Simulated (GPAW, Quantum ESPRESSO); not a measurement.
# Core-hole calculation of the C K edge in TaC (Fm-3m)

Aim: the C K edge of TaC (Fm-3m) by two routes, a Lanczos recursion (XSpectra) and a sum over empty bands (GPAW), to see which features are robust.

Method: core-hole supercells, plane-wave PAW LDA, without spin-orbit coupling (first program; GPAW 26.7.0 follows as the second), in Quantum ESPRESSO 7.5.

The database entry behind the starting cell differs from later determinations by our own check (0.1 to 0.3 % short, probably kX units), so it need not match the best structure at ambient conditions.

### Step 1. The starting structure

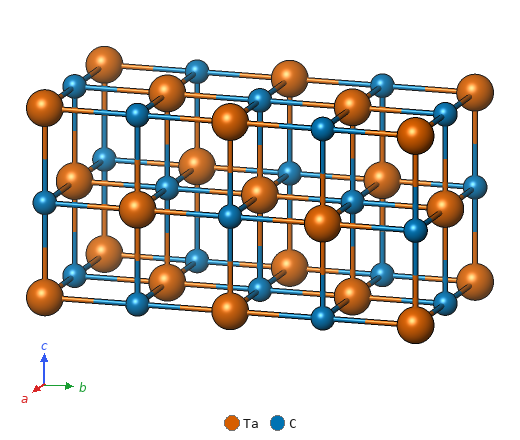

The starting structure, seen slightly off an axis (tantalum orange, carbon blue). 1×2×1 cells are drawn. This picture shows the conventional cell, with its axes. Some periodic images of atoms are drawn too.

### Step 2. The field without a hole (Quantum ESPRESSO)

The ground state comes first: it tells whether the system has a gap, which decides how the excited electron is treated.

File scf.in:

```
&control
   calculation='scf', prefix='x', pseudo_dir='../pp', outdir='tmp', tprnfor=.true.
/
&system
   ibrav=0, nat=2, ntyp=2, nbnd=13
   ecutwfc=43, ecutrho=400
   occupations='smearing', smearing='mv', degauss=0.015
/
&electrons
   conv_thr=2.0e-08, electron_maxstep=120
   mixing_beta=0.5
/
ATOMIC_SPECIES
Ta 1.0 Ta.lda-spn-kjpaw.UPF
C3 1.0 C.lda-n-kjpaw.UPF
CELL_PARAMETERS angstrom
  0.00000000 2.22300000 2.22300000
  2.22300000 0.00000000 2.22300000
  2.22300000 2.22300000 0.00000000
ATOMIC_POSITIONS crystal
Ta   0.00000000 0.00000000 0.00000000
C3   0.50000000 0.50000000 0.50000000
K_POINTS automatic
10 10 10 0 0 0
```

File Ta.lda-spn-kjpaw.ld1.in:

```
&input
   title='Ta', zed=73., rel=1, iswitch=3, dft='PZ',
   config='[Xe] 4f14 6s2 6p0 5d3'
/
&inputp
   file_pseudopw='Ta.lda-spn-kjpaw.UPF', author='',
   lpaw=.true.,
   pseudotype=3,
   lloc=-1,
   rcloc=2.3,
   which_augfun='PSQ',
   rmatch_augfun_nc=.true.,
   nlcc=.true.,
   new_core_ps=.true.,
   rcore=1.2,
   tm=.true.,
   lgipaw_reconstruction=.true., use_paw_as_gipaw=.true.
/
6
5S  1  0  2.00  0.00  1.00  1.50  0.0
6S  2  0  2.00  0.00  1.00  1.50  0.0
5P  2  1  6.00  0.00  1.10  1.40  0.0
6P  3  1  0.00 -2.40  1.10  1.40  0.0
5D  3  2  3.00  0.00  1.50  1.80  0.0
5D  3  2  0.00  0.05  1.50  1.80  0.0
```

File C.lda-n-kjpaw.ld1.in:

```
&input
   title='C', zed=6., rel=1, iswitch=3, dft='PZ',
   config='[He] 2s2 2p2'
/
&inputp
   file_pseudopw='C.lda-n-kjpaw.UPF', author='',
   lpaw=.true.,
   pseudotype=3,
   lloc=-1,
   rcloc=0.9,
   which_augfun='PSQ',
   rmatch_augfun_nc=.true.,
   nlcc=.true.,
   new_core_ps=.true.,
   rcore=0.7,
   tm=.true.,
   lgipaw_reconstruction=.true., use_paw_as_gipaw=.true.
/
4
2S  1  0  2.00  0.00  1.00  1.20  0.0
2S  1  0  0.00  3.00  1.00  1.20  0.0
2P  2  1  2.00  0.00  0.90  1.40  0.0
2P  2  1  0.00  0.05  0.90  1.40  0.0
```

Launch:

```bash
> OMP_NUM_THREADS=1 mpirun --oversubscribe --bind-to none -np 4 pw.x -nk 4 -in scf.in > scf.out
```

Output:

```text
     [... banner and references ...]
using ibrav=0 with symmetry is DISCOURAGED, use correct ibrav instead

     G-vector sticks info
     --------------------

     Using Slab Decomposition

     bravais-lattice index     =            0
     lattice parameter (alat)  =       5.9409  a.u.
     unit-cell volume          =     148.2672 (a.u.)^3
     number of atoms/cell      =            2
     number of atomic types    =            2
     number of electrons       =        17.00
     number of Kohn-Sham states=           13
     kinetic-energy cutoff     =      43.0000  Ry
     charge density cutoff     =     400.0000  Ry
     scf convergence threshold =      2.0E-08
     mixing beta               =       0.5000
     number of iterations used =            8  plain     mixing
     Exchange-correlation= SLA  PZ   NOGX NOGC
                           (   1   1   0   0   0   0   0)

     celldm(1)=   5.940915  celldm(2)=   0.000000  celldm(3)=   0.000000
     celldm(4)=   0.000000  celldm(5)=   0.000000  celldm(6)=   0.000000

     crystal axes: (cart. coord. in units of alat)
               a(1) = (   0.000000   0.707107   0.707107 )
               a(2) = (   0.707107   0.000000   0.707107 )
               a(3) = (   0.707107   0.707107   0.000000 )

     reciprocal axes: (cart. coord. in units 2 pi/alat)
               b(1) = ( -0.707107  0.707107  0.707107 )
               b(2) = (  0.707107 -0.707107  0.707107 )
               b(3) = (  0.707107  0.707107 -0.707107 )

     PseudoPot. #1 for Ta:     Pseudo is Projector augmented-wave + core cor, Zval = 13.0

     ../pp/C.lda-n-kjpaw.UPF
     Pseudo is Projector augmented-wave + core cor, Zval =  4.0
     Shape of augmentation charge: PSQ
     Using radial grid of 1073 points,  4 beta functions with:
                l(1) =   0
                l(2) =   0
                l(3) =   1
                l(4) =   1
     Q(r) pseudized with 0 coefficients

     atomic species   valence    mass     pseudopotential
     Ta               13.00     1.00000     Ta( 1.00)
     C3                4.00     1.00000     C ( 1.00)

     48 Sym. Ops., with inversion, found

   Cartesian axes

     site n.     atom                  positions (alat units)
         1        Ta     tau(   1) = (   0.0000000   0.0000000   0.0000000  )
         2        C3     tau(   2) = (   0.7071068   0.7071068   0.7071068  )

     number of k points=    47  Marzari-Vanderbilt smearing, width (Ry)=  0.0150
                       cart. coord. in units 2pi/alat
        k(    1) = (   0.0000000   0.0000000   0.0000000), wk =   0.0020000
        k(    2) = (   0.0707107   0.0707107  -0.0707107), wk =   0.0160000
        k(    3) = (   0.1414214   0.1414214  -0.1414214), wk =   0.0160000
        k(    4) = (   0.2121320   0.2121320  -0.2121320), wk =   0.0160000
        k(    5) = (   0.2828427   0.2828427  -0.2828427), wk =   0.0160000
[...]
k(   45) = (  -0.1414214  -0.4242641   0.7071068), wk =   0.0480000
        k(   46) = (  -0.0707107  -0.3535534   0.6363961), wk =   0.0480000
        k(   47) = (  -0.7071068   0.2828427   0.0000000), wk =   0.0240000

     Dense  grid:    19987 G-vectors     FFT dimensions: (  40,  40,  40)

     Smooth grid:     5673 G-vectors     FFT dimensions: (  25,  25,  25)

     Initial potential from superposition of free atoms

     starting charge      16.9993, renormalised to      17.0000
     Starting wfcs are   14 randomized atomic wfcs
     Checking if some PAW data can be deallocated...

     per-process dynamical memory:    25.3 Mb

     Self-consistent Calculation

     iteration #  1     ecut=    43.00 Ry     beta= 0.50
     Davidson diagonalization with overlap
     ethr =  1.00E-02,  avg # of iterations =  2.6

     total energy              =    -726.49358723 Ry
     estimated scf accuracy    <       0.57245917 Ry

     iteration #  2     ecut=    43.00 Ry     beta= 0.50
[...]
Davidson diagonalization with overlap
     ethr =  1.23E-09,  avg # of iterations =  2.0

     End of self-consistent calculation

          k = 0.0000 0.0000 0.0000 (   725 PWs)   bands (ev):

   -49.0335 -15.2593 -15.2593 -15.2593   5.0525  18.3592  18.3592  18.3592
    19.2084  19.2084  19.2084  20.3728  20.3728

          k = 0.0707 0.0707-0.0707 (   706 PWs)   bands (ev):

   -49.0288 -15.3322 -15.2664 -15.2664   5.3361  17.1707  17.6090  17.6090
    18.9046  18.9046  19.8428  21.9898  21.9898

          k = 0.1414 0.1414-0.1414 (   697 PWs)   bands (ev):

   -49.0168 -15.5219 -15.2854 -15.2854   6.1309  15.4062  16.2039  16.2039
    19.6044  19.6044  20.4170  24.3088  24.3088

          k = 0.2121 0.2121-0.2121 (   700 PWs)   bands (ev):

   -49.0020 -15.7492 -15.3090 -15.3090   7.2933  13.6456  15.1271  15.1271
    20.7106  20.7106  21.1271  26.6748  26.6748

          k = 0.2828 0.2828-0.2828 (   715 PWs)   bands (ev):

   -48.9901 -15.9265 -15.3289 -15.3289   8.6292  12.0324  14.4657  14.4657
    21.8751  21.8751  22.2761  26.6600  28.7155

          k =-0.3536-0.3536 0.3536 (   718 PWs)   bands (ev):

[...]
k = 0.1414-0.0000 0.0000 (   701 PWs)   bands (ev):

[...]
k = 0.2121 0.0707-0.0707 (   693 PWs)   bands (ev):

[...]
k =-0.2828-0.4243 0.4243 (   713 PWs)   bands (ev):

[...]
k =-0.2121-0.3536 0.3536 (   707 PWs)   bands (ev):

[...]
k =-0.1414-0.2828 0.2828 (   706 PWs)   bands (ev):

[...]
k =-0.0707-0.2121 0.2121 (   704 PWs)   bands (ev):

[...]
k = 0.0000-0.1414 0.1414 (   703 PWs)   bands (ev):

[...]
k = 0.2828-0.0000 0.0000 (   693 PWs)   bands (ev):

[...]
k = 0.0000-0.2828 0.2828 (   702 PWs)   bands (ev):

[...]
k = 0.4950 0.0707-0.0707 (   701 PWs)   bands (ev):

[...]
k = 0.5657-0.0000 0.0000 (   700 PWs)   bands (ev):

[...]
k = 0.0000-0.5657 0.5657 (   710 PWs)   bands (ev):

[...]
k =-0.7071 0.0000 0.0000 (   692 PWs)   bands (ev):

[...]
k = 0.2828 0.1414 0.0000 (   697 PWs)   bands (ev):

[...]
k = 0.3536 0.2121-0.0707 (   708 PWs)   bands (ev):

[...]
k = 0.4243 0.1414-0.0000 (   702 PWs)   bands (ev):

[...]
k = 0.0000-0.2828 0.4243 (   705 PWs)   bands (ev):

[...]
k =-0.0707-0.4950 0.6364 (   703 PWs)   bands (ev):

[...]
k = 0.0000-0.4243 0.5657 (   711 PWs)   bands (ev):

[...]
k =-0.7071 0.1414 0.0000 (   716 PWs)   bands (ev):

[...]
k =-0.1414-0.4243 0.7071 (   708 PWs)   bands (ev):

   -48.9736 -15.7955 -15.6263 -15.4659   8.1554  13.5650  14.7995  15.2341
    20.2933  22.2129  23.7841  24.6794  27.4229

          k =-0.0707-0.3536 0.6364 (   706 PWs)   bands (ev):

   -48.9711 -15.7623 -15.6815 -15.4887   8.2139  13.7152  14.7739  15.1135
    21.1627  21.2760  23.7588  25.3850  26.4432

          k =-0.7071 0.2828 0.0000 (   712 PWs)   bands (ev):

   -48.9696 -15.7784 -15.6553 -15.5251   7.9886  14.7009  14.7646  14.8490
    20.3809  22.2075  23.8290  24.5492  26.3024

     the Fermi energy is    19.6042 ev

!    total energy              =    -726.70714270 Ry
     total all-electron energy =    -31267.221433 Ry
     estimated scf accuracy    <       0.00000001 Ry
     smearing contrib. (-TS)   =       0.00047876 Ry
     internal energy E=F+TS    =    -726.70762145 Ry

     The total energy is F=E-TS. E is the sum of the following terms:
     one-electron contribution =      -3.76534784 Ry
     hartree contribution      =      13.98325896 Ry
     xc contribution           =     -45.17996742 Ry
     ewald contribution        =    -114.44459406 Ry
     one-center paw contrib.   =    -577.30097110 Ry

     convergence has been achieved in   9 iterations

     Forces acting on atoms (cartesian axes, Ry/au):

     atom    1 type  1   force =     0.00000000   -0.00000000    0.00000000
     atom    2 type  2   force =    -0.00000000   -0.00000000    0.00000000

     Total force =     0.000000     Total SCF correction =     0.000000

     XML data file, charge density, pseudopotentials, collected wavefunctions

=------------------------------------------------------------------------------=
   JOB DONE.
=------------------------------------------------------------------------------=
```

It took 3.1 s on 4 MPI ranks of Arm Neoverse V1, shared host; peak memory 0.07 GiB; 12 s of CPU time.

Absorbing atoms carry a label of their own (element plus a letter or digit), as the spectrum program needs them as separate species.

The mesh shows no gap, so the system is treated as a metal and the core electron is put at the Fermi level (neutral cell).

### Step 3. Spectrum without a core hole, C atom 2 (Quantum ESPRESSO)

Without a hole the spectrum is the empty density of states of the right symmetry on the absorber, weighted by matrix elements. It needs only the small cell and serves as the baseline.

The absorber has 6 Ta at 2.22 Å (octahedral, site symmetry m-3m).

File xspectra.in:

```
&input_xspectra
   calculation='xanes_dipole', edge='K'
   prefix='x', outdir='tmp', xiabs=2, xe0=19.6042
   xonly_plot=.false., x_save_file='xanes.sav'
   xniter=3000, xcheck_conv=20, xerror=0.005
   xcoordcrys=.false., xepsilon(1)=1, xepsilon(2)=0, xepsilon(3)=0
/
&plot
   xnepoint=413, xemin=-10, xemax=45, terminator=.true., cut_occ_states=.true.
   xgamma=0.4
/
&pseudos
   filecore='../C.wfc'
/
&cut_occ
   cut_desmooth=0.1, cut_stepl=0.05, cut_stepu=0.05, cut_ierror=1e-5
/
11 11 11 0 0 0
```

Launch:

```bash
> OMP_NUM_THREADS=1 mpirun --oversubscribe --bind-to none -np 4 xspectra.x -nk 4 -in xspectra.in > xspectra.out
```

Output:

```text
     [... banner and references ...]
Reading input_file

     calculation: xanes_dipole

     xepsilon  [cartesian coordinates]:   1.000000   0.000000   0.000000

     xonly_plot: FALSE
        => complete calculation: Lanczos + spectrum plot

     filecore (core-wavefunction file): ../C.wfc

     main plot parameters:
        cut_occ_states: TRUE
        gamma_mode:  constant
        -> using xgamma [eV]:  0.40
        xemin [eV]: -10.00
        xemax [eV]:  45.00
        xnepoint:  413
        xe0 [eV]:  19.604200 (energy zero read in input file)

[...]
Results of STEP 1 successfully written in x_save_file
     x_save_file name:
     ->  xanes.sav
     x_save_file version:  2

     ... End STEP 1 ...

     ... Begin STEP 2 ...

     The spectrum is calculated using the following parameters:
        xe0 [eV]:   19.6042
        the occupied states are elimintate from the spectrum
        xemin [eV]: -10.00
        xemax [eV]:  45.00
        xnepoint:  413
        constant broadening parameter [eV]:    0.400
        Core level energy [eV]:  -284.2
         (from electron binding energy of neutral atoms in X-ray data booklet)

     Cross-section successfully written in xanes.dat

     ... End STEP 2 ...

                                END JOB XSpectra
```

Run time: 19 s. Hardware: 4 MPI ranks; peak memory 0.13 GiB; 77 s of CPU time.

The C K spectrum, C atom 2, no core hole (energy from the energy zero of the input (xe0, at the border of filled and empty states); intensity scaled to a mean of 1 over the first 20 eV; the points at xe0, where the cut of filled states can leave a spike, are interpolated):

| E (eV) | intensity |
| --- | --- |
| -2.0 | 0.05 |
| -0.5 | 0.17 |
| 1.0 | 0.69 |
| 2.5 | 0.97 |
| 4.0 | 1.23 |
| 5.5 | 0.61 |
| 7.0 | 0.80 |
| 8.5 | 1.17 |
| 10.0 | 1.94 |
| 11.5 | 1.50 |
| 13.0 | 1.99 |
| 14.5 | 1.03 |
| 16.0 | 0.65 |
| 17.5 | 0.55 |
| 19.0 | 0.19 |
| 20.5 | 0.42 |
| 22.0 | 0.31 |
| 23.5 | 0.22 |
| 25.0 | 0.67 |
| 26.5 | 0.39 |
| 28.0 | 0.80 |
| 29.5 | 1.44 |
| 31.0 | 1.40 |

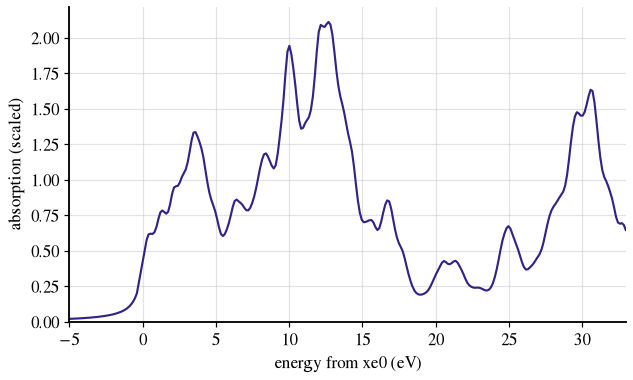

The C K edge, C atom 2, no core hole: main maxima at 3.6, 10.0 and 12.7 eV.

Main maxima below 24 eV (height): 3.6 eV (1.34), 6.4 eV (0.86), 8.4 eV (1.19), 10.0 eV (1.94), 12.7 eV (2.11) and 16.7 eV (0.86). A K edge sees empty p states; the first features are C p mixed into the empty d states of the Ta neighbours, and the broad ones above probably into the cations' higher empty bands.

### Step 4. Another broadening

The final state's lifetime shortens with energy, so measured features broaden above the edge; the saved Lanczos coefficients are redrawn with a width that grows.

File xspectra_plot.in:

```
&input_xspectra
   calculation='xanes_dipole', edge='K'
   prefix='x', outdir='tmp', xiabs=2, xe0=19.6042
   xonly_plot=.true., x_save_file='xanes.sav'
   xniter=3000, xcheck_conv=20, xerror=0.005
   xcoordcrys=.false., xepsilon(1)=1, xepsilon(2)=0, xepsilon(3)=0
/
&plot
   xnepoint=413, xemin=-10, xemax=45, terminator=.true., cut_occ_states=.true.
   gamma_mode='variable', gamma_energy(1)=4, gamma_energy(2)=25, gamma_value(1)=0.3, gamma_value(2)=2.5
/
&pseudos
   filecore='../C.wfc'
/
&cut_occ
   cut_desmooth=0.1, cut_stepl=0.05, cut_stepu=0.05, cut_ierror=1e-5
/
11 11 11 0 0 0
```

Launch:

```bash
> OMP_NUM_THREADS=1 xspectra.x -in xspectra_plot.in > xspectra_plot.out
```

Output:

```text
     [... banner and references ...]
Reading input_file
     -------------------------------------------------------------------------

     calculation: xanes_dipole

     xonly_plot: TRUE
        => only the spectrum plot

     main plot parameters:
        cut_occ_states: TRUE
        gamma_mode:  variable
        -> first, constant up to point ( 4.00, 0.30) [eV]
        -> then, linear up to point (25.00, 2.50) [eV]
        -> finally, constant up to xemax
        xemin [eV]: -10.00
        xemax [eV]:  45.00
        xnepoint:  413
[...]
xemin [eV]: -10.00
        xemax [eV]:  45.00
        xnepoint:  413
        energy-dependent broadening parameter:
         -> first, constant up to point ( 4.00, 0.30) [eV]
         -> then, linear up to point (25.00, 2.50) [eV]
         -> finally, constant up to xemax
        Core level energy [eV]:  -284.2
         (from electron binding energy of neutral atoms in X-ray data booklet)

     Cross-section successfully written in xanes.dat

     -------------------------------------------------------------------------
                                END JOB XSpectra
     -------------------------------------------------------------------------
[key lines of the parts left out:]
Fermi level [eV]:  19.9602
```

Wall time 9.9 s (1 MPI rank); peak memory 0.13 GiB.

With a Lorentzian half width 0.3 eV up to 4 eV, rising linearly to 2.5 eV at 25 eV, the maxima are 0.4 eV (0.68), 1.3 eV (0.83), 2.1 eV (1.02), 3.5 eV (1.47), 10.2 eV (1.52) and 12.3 eV (1.63).

### Step 5. Supercell without a hole, the energy reference (Quantum ESPRESSO)

The photon energy needs a difference of total energies, so the cell and mesh of the coming hole run are first run without a hole.

File scf.in:

```
&control
   calculation='scf', prefix='x', pseudo_dir='../pp', outdir='tmp', tprnfor=.true.
/
&system
   ibrav=0, nat=26, ntyp=2, nbnd=137
   ecutwfc=43, ecutrho=400
   occupations='smearing', smearing='mv', degauss=0.015
/
&electrons
   conv_thr=2.6e-07, electron_maxstep=120
   mixing_beta=0.5
/
ATOMIC_SPECIES
Ta 1.0 Ta.lda-spn-kjpaw.UPF
C 1.0 C.lda-n-kjpaw.UPF
CELL_PARAMETERS angstrom
  -2.22300000 6.66900000 0.00000000
  6.66900000 0.00000000 2.22300000
  0.00000000 -2.22300000 -6.66900000
ATOMIC_POSITIONS crystal
Ta   0.00000000 0.00000000 0.00000000
Ta   0.38461538 0.46153846 0.15384615
Ta   0.15384615 0.38461538 0.46153846
Ta   0.46153846 0.15384615 0.38461538
Ta   0.76923077 0.92307692 0.30769231
Ta   0.23076923 0.07692308 0.69230769
Ta   0.53846154 0.84615385 0.61538462
Ta   0.07692308 0.69230769 0.23076923
Ta   0.84615385 0.61538462 0.53846154
Ta   0.69230769 0.23076923 0.07692308
Ta   0.30769231 0.76923077 0.92307692
Ta   0.61538462 0.53846154 0.84615385
Ta   0.92307692 0.30769231 0.76923077
C    0.26923077 0.42307692 0.80769231
C    0.65384615 0.88461538 0.96153846
C    0.42307692 0.80769231 0.26923077
C    0.73076923 0.57692308 0.19230769
C    0.03846154 0.34615385 0.11538462
C    0.50000000 0.50000000 0.50000000
C    0.80769231 0.26923077 0.42307692
C    0.34615385 0.11538462 0.03846154
C    0.11538462 0.03846154 0.34615385
C    0.96153846 0.65384615 0.88461538
C    0.57692308 0.19230769 0.73076923
C    0.88461538 0.96153846 0.65384615
C    0.19230769 0.73076923 0.57692308
K_POINTS automatic
4 4 4 0 0 0
```

Launch:

```bash
> OMP_NUM_THREADS=1 mpirun --oversubscribe --bind-to none -np 4 pw.x -nk 4 -in scf.in > scf.out
```

Output:

```text
     [... banner and references ...]
[banner, memory and clock lines left out]
NOTICE: Bravais lattice has wrong number ( 3) of symmetries - symmetries are disabled
     Found identity + (  0.3846  0.4615  0.1538) symmetry
     This is a supercell, fractional translations are disabled
     using ibrav=0 with symmetry is DISCOURAGED, use correct ibrav instead

     G-vector sticks info

     bravais-lattice index     =            0
[...]
atom    3 type  1   force =    -0.00002598   -0.00004359    0.00001462
[...]
atom   25 type  2   force =     0.00000184    0.00000439   -0.00000143
     atom   26 type  2   force =     0.00000219   -0.00000169    0.00000065

     Total force =     0.000175     Total SCF correction =     0.000696
     SCF correction compared to forces is large: reduce conv_thr to get better values

     XML data file, charge density, pseudopotentials, collected wavefunctions
[key lines of the parts left out:]
!    total energy              =   -9447.18195993 Ry
the Fermi energy is    19.7051 ev
convergence has been achieved in  12 iterations
```

The job ended after 9.2 min (4 MPI ranks; peak memory 0.61 GiB; 37 min of CPU time).

Reference energy: -5530358.707 eV with the cores included.

[end of part 1 of 4]

[Banner, clock and machine lines of the logs are left out without a mark of their own.]

[Logs are printed without paths, hosts, clocks, repeated set-up lines and the standing remarks that a program may print on its own settings, such as how far it seeks lower states.]

[Hosts, paths, dates, database ids (printed as entryN), source tags and the programs' standing remarks are cut or masked in the printed files.]

[Lists of maxima count a maximum above −3 eV only where it reaches 4 % of the highest in the window and stands out from its surroundings by 2 % of it (1.5 % where it reaches 55 %); shoulders and weaker maxima are passed over, and of the rest the first, up to two pre-edge ones and the few strongest are named.]
